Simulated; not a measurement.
# The valence band of Ce as photoemission sees it, part 2 of 5

Wanted: projected DOS of Ce, weighted into photoemission and X-ray emission spectra, at several levels of theory.

DFT, PBE, plane-wave PAW, default files, scalar-relativistic (the session's first sound run).

So far. Step 2 (Self-consistent run, DOS and bands): At this lattice the functional leaves a pressure of -4.9 GPa, which narrows the bands against the functional's own equilibrium. At the Fermi level the DOS is 4.53 states/eV a cell, and on the broadened curves Ce 4f holds 66 % of the total there.

In doubt: a part-filled 4f shell, where there is one, can sit in one of many states, so energies may not be the lowest and differences between runs may mislead; derivatives with an open 4f shell can jump between states, which bears on forces and vibrations.

**3. With spin–orbit coupling**

This step: DFT, PBE, plane-wave PAW, default files, with spin-orbit coupling.

Spin–orbit coupling splits and shifts levels of heavy atoms, so the bands are solved again with spinors.

Contents of input.yaml:

```yaml
crystal:
  lattice:
    - [0.0, 2.5806, 2.5806]
    - [2.5806, 0.0, 2.5806]
    - [2.5806, 2.5806, 0.0]
  atoms:
    - { symbol: Ce, position: [0.0, 0.0, 0.0], spin: 1.0, spin_axis: [0, 0, 1] }
magnetization:
  noncollinear: true
  spin_orbit: true
kpoints:
  mp_grid: { grid: [14, 14, 14] }
  band_path:
    path:
      - [[0.0, 0.0, 0.0], [0.5, 0.0, 0.5], [0.625, 0.25, 0.625]]
      - [[0.375, 0.375, 0.75], [0.0, 0.0, 0.0], [0.5, 0.5, 0.5], [0.5, 0.25, 0.75], [0.5, 0.0, 0.5]]
    npoints: 15
scf:
  occupations: { method: fermi_dirac, width: 0.05 }
  n_extra_bands: 16
hamiltonian:
  xc: pbe
  pseudopotentials: { kind: paw_fr }
output:
  forces: true
  stress: true
  dos:
    projected: true
    de: 0.05
    e_range: [-28, 12]
    nscf_kmesh: { grid: [24, 24, 24] }
    method: { smearing: { sigma: 0.08, scheme: gaussian } }
  fatbands: true
```

On the command line:

```
$ dft run input.yaml --threads 2 --pin off --max-ram 4096MiB --backend cpu --events-out ev --progress --plain --runs-dir out
```

Numbers of over 12 decimals in the logs are rounded to 6 here.

Output:

```text
Warning: output.stress: scf.convergence.dr2_threshold = 1e-7 eV (the SCF's general default) is looser than the 1e-10 eV advised for a printed stress (1e-10 eV for each atom of the cell: 1). What an SCF threshold leaves in a stress goes as its square root, and in the free energy as the threshold itself, and one threshold admits the most on a small cell: [figures from the program's tests cut] Set scf.convergence.dr2_threshold to 1e-10 eV or tighter. The threshold is an SCF's pass mark: one that does not reach it within its budget of iterations ends unconverged, or closes short of it on a stop that the run arms, and scf.convergence.dr2_threshold's page says what that costs each kind of run
[...]
Crystal: 1 atoms, lattice volume = 34.371 Å³
Basis set: ecut = 420 eV, 645 PW (Γ), exchange–correlation on 50×50×50 points (8 copies of the dense FFT grid, shifted against one another)
Bands: 28, of which v1, the nominal top of the filled ones, is band 12 counted from 1 (11 counted from 0)
Symmetry: 8 space group operations + 8 with time reversal
[...]
k-points: 244 of 2744 (time reversal used)
Projection manifold: j_resolved (fully-relativistic pseudo-atomic orbitals)
[...]
Starting moments: Σ|m| = 1 μB on 1 of 1 site
[...]
SCF iter   1: F=—  HF=-6584.901686 eV  |F-HF|=—  |Δ(HF+E_count)|=         —  Δρ=2.26e-1  dr2=1.14e1  dr2_m=1.74e-1  ethr=3.10e-3  |M|=2.62e-1 ∫|m|=2.64e-1 μB  |m|>n=0.0e0 m-floor=0.0e0 τ_xc=0.0e0 mc-row=0.0e0  β_m=0.30  ⟨swp⟩=5.3  Hψ=37478  notcnv=0  defer=11
[...]
SCF iter  30: F=—  HF=-6581.332900 eV  |F-HF|=—  |Δ(HF+E_count)|=   3.00e-5  Δρ=1.03e-3  dr2=3.36e-4  dr2_m=8.27e-5  ethr=6.57e-11  |M|=5.05e-1 ∫|m|=5.06e-1 μB  |m|>n=0.0e0 m-floor=0.0e0 τ_xc=5.3e-4 mc-row=0.0e0  β_m=0.30  ⟨swp⟩=3.1  Hψ=14536  notcnv=0  defer=1
[...]
spin-set hold was let go at iteration 30 (at or past its limit, not by a criterion on the site moments or on the charge that they waited for): the magnetisation degrees of freedom join the quasi-Newton model from the next iteration; the mixer history was flushed
SCF iter  31: F=—  HF=-6581.333080 eV  |F-HF|=—  |Δ(HF+E_count)|=   1.80e-4  Δρ=2.09e-3  dr2=1.45e-3  dr2_m=9.74e-6  ethr=6.57e-11  |M|=4.96e-1 ∫|m|=4.97e-1 μB  |m|>n=0.0e0 m-floor=0.0e0 τ_xc=5.4e-4 mc-row=0.0e0  β_m=0.25  ⟨swp⟩=4.9  Hψ=22820  notcnv=0  defer=1
[...]
SCF iter  49: F=-6581.333106 eV  HF=-6581.333106 eV  |F-HF|=8.19e-10  |Δ(HF+E_count)|=   1.04e-8  Δρ=1.33e-6  dr2=3.49e-10  dr2_m=1.76e-10  ethr=2.02e-11  |M|=6.87e-1 ∫|m|=6.88e-1 μB  |m|>n=0.0e0 m-floor=0.0e0 τ_xc=1.3e-3 mc-row=0.0e0  ⟨swp⟩=3.8  Hψ=17304  notcnv=0
at 1 of the mixer's solves, the last at iteration 35, it left a direction of its history that read negative out of its fit and stepped the other way along it
SCF 1 converged in 49 iterations: F = -6581.333106 eV  dr2 = 3.49e-10
[...]
NSCF: frozen V_eff on 92 k-points
[...]
SCF converged after 49 iterations
Magnetization: |M| = 0.6866 μB,  M = (-0.0000, -0.0000, +0.6866) μB
Absolute magnetization: 0.6919 μB (∫|m|, with the PAW one-centre terms)
  site 0: m = (+0.0000, +0.0000, +0.6106) μB, |m| = 0.6106 μB  (R = 1.51 Å)
Free energy (F): -6581.333106 eV
[...]
Internal energy: -6581.290035 eV  (E = F + TS)
E sigma→0 (E₀):  -6581.311570 eV
Entropy (-TS):   -0.043071 eV (-43.071 meV/atom)
Fermi energy:    12.216705 eV
[...]
--- Stress (GPa, compression-positive) ---
       -4.878245       0.000000       0.000000
        0.000000      -4.878245       0.000000
        0.000000       0.000000      -4.896933
  P = ⅓ Tr σ = -4.8845 GPa (-48.845 kbar)
--- Band table (eV; the first three rows and the last of 244) ---
  k-point 0: bands = [... 8 lower, 8.8447, 9.0298, 11.9766, 12.2919, 12.3402, 12.4168, 12.4641, 12.6979, ... 12 higher]
  k-point 1: bands = [... 8 lower, 9.0059, 9.1914, 11.9517, 12.2913, 12.3406, 12.4170, 12.4256, 12.6931, ... 12 higher]
  k-point 2: bands = [... 8 lower, 9.4401, 9.6269, 11.8978, 12.2818, 12.3391, 12.3452, 12.4230, 12.6738, ... 12 higher]
  k-point 243: bands = [... 8 lower, 10.1551, 10.2862, 10.7439, 10.9409, 12.4476, 12.4597, 12.4631, 12.5665, ... 12 higher]
```

Run time: 3.1 min. Hardware: 2 threads of Arm Neoverse V2, shared host; peak memory 1.1 GiB; 6.3 min of CPU time.

Numbers from this step:

* free energy: -6581.3331 eV
* energy at zero smearing: -6581.3116 eV
* smearing term TS: 0.04307 eV
* magnetization: 0.6866 μB
* absolute magnetization: 0.6919 μB
* symmetry operations: 8
* pressure: -4.884 GPa
* share of occupied states in no projected shell: 0.0014 of the occupied states in the window
* DOS at the Fermi level: 4.686 states/eV/cell

The electronic bands at the labelled points (eV, zero at the Fermi level; # counts the bands kept):

```tsv
point	#1	#2	#3	#4	#5	#6	#7	#8
Γ	-3.37	-3.19	-0.24	0.08	0.12	0.20	0.25	0.48
X	-2.06	-1.93	-1.47	-1.28	0.21	0.26	0.29	0.33
U	-1.41	-1.25	-0.40	-0.21	0.16	0.24	0.28	0.34
jump to K	-1.41	-1.25	-0.40	-0.21	0.17	0.23	0.27	0.35
Γ	-3.37	-3.19	-0.24	0.08	0.12	0.20	0.25	0.48
L	-1.82	-1.62	-0.14	0.20	0.22	0.25	0.32	0.41
W	-0.91	-0.76	-0.05	-0.04	0.14	0.20	0.28	0.30
X	-2.06	-1.93	-1.47	-1.28	0.21	0.26	0.29	0.33
```

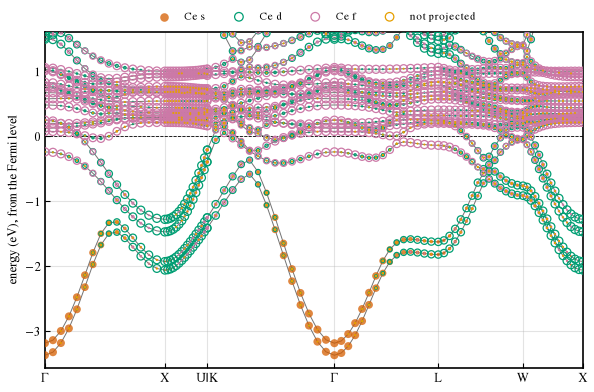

Electronic bands along the path; dots are coloured as in the legend, and their area grows with the weight.

The two runs compared:

```tsv
quantity	this run	base run	difference
DOS at the Fermi level (states/eV/cell)	4.6865	4.5272	0.159
```

Of the bands kept, 3 cross the Fermi level on this path (spinor bands, one electron each).

**4. With a Hubbard U**

This step: DFT, PBE+U, plane-wave PAW, default files, scalar-relativistic.

Semilocal functionals spread d and f electrons too much; a Hubbard U localises them.

Contents of input.yaml:

```yaml
crystal:
  lattice:
    - [0.0, 2.5806, 2.5806]
    - [2.5806, 0.0, 2.5806]
    - [2.5806, 2.5806, 0.0]
  atoms:
    - { symbol: Ce, position: [0.0, 0.0, 0.0], spin: 1.0 }
magnetization:
  spin_polarized: true
kpoints:
  mp_grid: { grid: [14, 14, 14] }
  band_path:
    path:
      - [[0.0, 0.0, 0.0], [0.5, 0.0, 0.5], [0.625, 0.25, 0.625]]
      - [[0.375, 0.375, 0.75], [0.0, 0.0, 0.0], [0.5, 0.5, 0.5], [0.5, 0.25, 0.75], [0.5, 0.0, 0.5]]
    npoints: 15
scf:
  occupations: { method: fermi_dirac, width: 0.05 }
  n_extra_bands: 8
hamiltonian:
  xc: pbe
  pseudopotentials: { kind: paw }
  hubbard: [{ species: Ce, l: f, u_eff: 5 }]
output:
  forces: true
  stress: true
  dos:
    projected: true
    de: 0.05
    e_range: [-28, 12]
    nscf_kmesh: { grid: [24, 24, 24] }
  fatbands: true
```

Output:

```text
[...]
Crystal: 1 atoms, lattice volume = 34.371 Å³
Basis set: ecut = 420 eV, 645 PW (Γ), exchange–correlation on 50×50×50 points (8 copies of the dense FFT grid, shifted against one another)
Bands: 18, of which v1, the nominal top of the filled ones, is band 6 counted from 1 (5 counted from 0)
Symmetry: 48 space group operations
[...]
k-points: 104 of 2744
[...]
SCF iter   1: F=—  HF=-6575.891747 eV  |F-HF|=—  |Δ(HF+E_count)|=         —  Δρ=1.02e-1 (↑3.69e-2 ↓1.02e-1)  dr2=2.35e0  dr2_m=4.76e-1  M=1.071 μB ∫|m|=1.071 μB  β_m=0.30  ethr=3.10e-3  ⟨swp⟩=5.5  Hψ=18644  notcnv=0  defer=104
[...]
SCF iter   6: F=—  HF=-6574.818281 eV  |F-HF|=—  |Δ(HF+E_count)|=   1.31e-4  Δρ=1.47e-4 (↑1.47e-4 ↓1.39e-4)  dr2=1.67e-6  dr2_m=6.15e-6  M=1.172 μB ∫|m|=1.172 μB  β_m=0.93  ethr=3.37e-7  ⟨swp⟩=2.1  Hψ=5612  notcnv=0
Bands: 14, of which v1, the nominal top of the filled ones, is band 6 counted from 1 (5 counted from 0)
Symmetry: 16 space group operations
k-points: 244 of 2744
[...]
SCF iter   1: F=—  HF=-6574.826472 eV  |F-HF|=—  |Δ(HF+E_count)|=         —  Δρ=2.27e-2 (↑2.27e-2 ↓1.11e-3)  dr2=3.55e-2  dr2_m=4.35e-2  M=1.203 μB ∫|m|=1.210 μB  ethr=8.33e-6  ⟨swp⟩=7.8  Hψ=43426  notcnv=0  defer=21
iteration 1: the SCF starts in the orbital order of the open f shells that the search before it chose, by its bands or by converging an SCF in each of two, with that order's moments; no other order was found more than 0.2 meV higher (one found slightly lower counts as degenerate)
[...]
SCF iter   2: F=—  HF=-6574.833300 eV  |F-HF|=—  |Δ(HF+E_count)|=   6.83e-3  Δρ=1.59e-3 (↑5.79e-4 ↓1.59e-3)  dr2=3.52e-4  dr2_m=2.63e-4  M=1.216 μB ∫|m|=1.230 μB  β_m=0.30  ethr=8.33e-6  ⟨swp⟩=3.2  Hψ=23221  notcnv=0
[...]
SCF iter   8: F=-6574.833850 eV  HF=-6574.833850 eV  |F-HF|=5.38e-9  |Δ(HF+E_count)|=   1.64e-7  Δρ=2.31e-6 (↑2.15e-6 ↓2.31e-6)  dr2=2.69e-10  dr2_m=1.48e-9  M=1.233 μB ∫|m|=1.248 μB  ethr=7.80e-11  ⟨swp⟩=2.1  Hψ=21592  notcnv=0
SCF 1 converged in 8 iterations: F = -6574.833850 eV  dr2 = 2.69e-10
[...]
SCF converged after 14 iterations (6 of them in the search for the orbital order of the open f shells)
Magnetization: 1.2326 μB (6.6163 up, 5.3837 down)
Absolute magnetization: 1.2372 μB (∫|ρ↑−ρ↓|, with the PAW one-centre terms)
[...]
Per-site moments (μB) at R_I (Å): [(1.129232, 1.505427)]
Free energy (F): -6574.833850 eV
[...]
Internal energy: -6574.820349 eV  (E = F + TS)
E sigma→0 (E₀):  -6574.827100 eV
Entropy (-TS):   -0.013502 eV (-13.502 meV/atom)
Fermi energy:    12.435037 eV
[...]
--- Stress (GPa, compression-positive) ---
        2.635153       0.000000       0.000000
        0.000000       1.737144       0.000000
        0.000000       0.000000       2.635153
  P = ⅓ Tr σ = 2.3358 GPa (23.358 kbar)
--- Band table (eV; the first three rows and the last of 488) ---
  k-point 0 ↑: bands = [... 2 lower, -4.4946, -4.4946, 8.8172, 10.1738, 13.7091, 13.7091, 13.8077, 14.9118, ... 4 higher]
  k-point 1 ↑: bands = [... 2 lower, -4.5047, -4.5041, 8.9793, 10.1557, 13.5274, 13.7909, 13.8387, 14.9869, ... 4 higher]
  k-point 2 ↑: bands = [... 2 lower, -4.5308, -4.5307, 9.4161, 10.1095, 13.1598, 13.9640, 13.9680, 14.9439, ... 4 higher]
  k-point 243 ↓: bands = [... 2 lower, -4.5981, -4.5981, 10.2921, 10.8892, 15.5818, 15.6510, 15.6510, 15.9866, ... 4 higher]
Occupation matrices written to <dir>
```

The job ended after 37 s (2 threads; peak memory 0.89 GiB; 70 s of CPU time).

This step gave:

* free energy: -6574.8339 eV
* energy at zero smearing: -6574.8271 eV
* smearing term TS: 0.01350 eV
* Fermi energy: 12.44 eV
* magnetization: 1.233 μB
* absolute magnetization: 1.237 μB
* site moments: 1.129 μB
* symmetry operations: 16
* pressure: 2.336 GPa
* share of occupied states in no projected shell: 0.001 of the occupied states in the window
* DOS at the Fermi level: 1.648 states/eV/cell

Electronic bands along the path, in eV, zero at the Fermi level; # counts the bands kept:

```tsv
point	up #2	up #3	up #4	up #5	down #1	down #2	down #3	down #4
Γ	-2.26	1.28	1.28	1.38	-3.34	1.43	1.71	1.71
X	-2.28	-1.64	2.66	2.68	-2.14	-1.54	3.15	3.22
U	-1.53	-0.53	1.72	2.52	-1.40	-0.38	2.06	3.01
jump to K	-1.57	-0.56	1.75	2.53	-1.28	-0.24	2.04	3.03
Γ	-2.26	1.28	1.28	1.38	-3.34	1.43	1.71	1.71
L	-2.05	1.07	1.14	2.19	-1.77	1.28	1.47	2.54
W	-1.04	0.36	0.36	1.87	-0.84	0.52	0.67	2.25
X	-2.28	-1.64	2.66	2.68	-2.14	-1.54	3.15	3.22
```

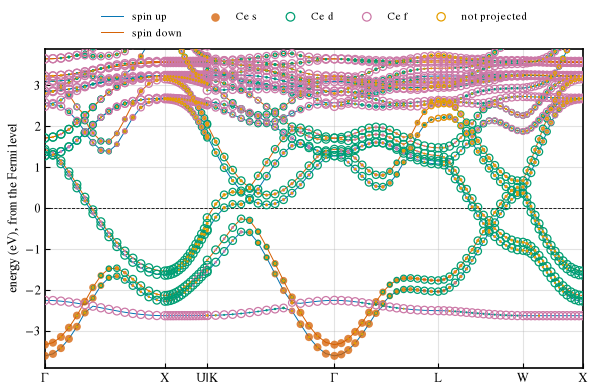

Electronic bands along the path; the two colours are the two spins; dots are coloured as in the legend, and their area grows with the weight.

The DOS has structure finer than the step of the table below, so its rows give means over 2 eV, whole bins alone (the curve runs from -19.8 to 2.58 eV). Peaks (eV: height): total -18.0: 2.75, -17.7: 4.21, -17.1: 5.32, -2.6: 4.62; Ce 5d -1.0: 1.54, 0.0: 1.48, 1.6: 1.67; Ce 4f -2.6: 4.42; Ce 6s -17.6: 0.0748, -1.4: 0.390, 1.1: 0.169; Ce 6p* 0.0: 0.0633, 1.8: 0.0890, 2.1: 0.102.

* holds the states left over by the projection beside any projected weight of its own. DOS against E, zero at the Fermi level; means over each step; values in states/eV/cell:

```tsv
E (eV)	total	Ce 5d	Ce 4f	Ce 6s	Ce 6p*	Ce 5p
-18	2.25	0.0425	0.00107	0.0256	0	2.18
-16	0.752	0.00585	2.9e-4	0.00104	0	0.745
-14	0	0	0	0	0	0
-12	0	0	0	0	0	0
-10	0	0	0	0	0	0
-8	0	0	0	0	0	0
-6	0	0	0	0	0	0
-4	0.0108	6.9e-5	0	0.0105	1.8e-4	0
-2	1.28	0.539	0.500	0.225	0.0178	0
0	1.44	1.24	0.0585	0.0939	0.0484	0
```

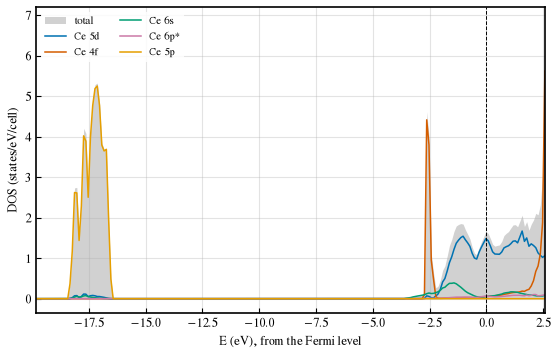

DOS, plotted against E.

Simulated valence spectra by photon energy, shown to 13 eV, since a deeper line would dwarf them at some energies; the 100 % can be that line's tail at the edge; this run's widths, added to any smearing of the DOS itself: Gaussian 0.1 eV, Lorentzian 0.05 eV plus 0.03 an eV of depth. The intensity by binding energy, zero at the Fermi level; values in % of the maximum within 13 eV:

```tsv
binding energy (eV)	21.2 eV	60 eV	150 eV	1486.7 eV	5950 eV
0	51.1	3.62	1.45	18.1	46.4
2	21.1	4.21	3.29	11.1	31.9
4	0.297	0.380	0.360	0.607	1.77
6	0.0914	0.0873	0.0709	0.316	1.82
8	0.0448	0.0584	0.0376	0.372	2.55
10	0.0267	0.0657	0.0338	0.562	4.07
12	-	0.106	0.0470	1.04	7.71
```

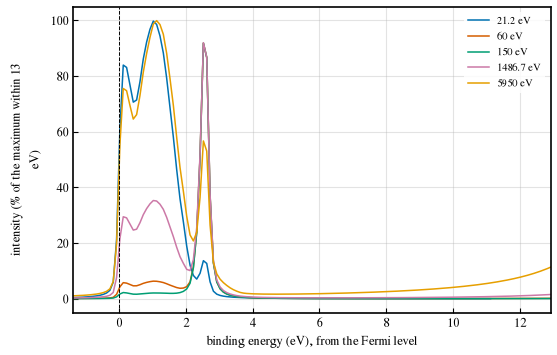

Intensity, plotted against binding energy.

Spectra as before, but with a recipe of its own (widths, and in some runs the light), which changes peak heights and what is resolved: Gaussian 0.1 eV, Lorentzian 0.05 eV plus 0.03 times the binding energy, unpolarised light, analyser at 54.7°, Fermi edge at 300 K; some photon energies differ too.

Side by side:

```tsv
quantity	this run	base run	difference
DOS at the Fermi level (states/eV/cell)	1.6476	4.5272	-2.88
```

(Continued in part 3 of 5.)

[Logs are printed without paths, hosts, clocks, repeated set-up lines and the standing remarks that a program may print on its own settings, such as how far it seeks lower states.]

[Hosts, paths, dates, database ids (printed as entryN), source tags and the programs' standing remarks are cut or masked in the printed files.]

[Maps of the electrostatic potential energy from the program leave out the sawtooth potential of an applied field or a dipole correction, so their vacuum need not be flat; work functions include it.]

[Peak lists hold at most the 14 tallest peaks of each spectrum; further lines can be left out.]
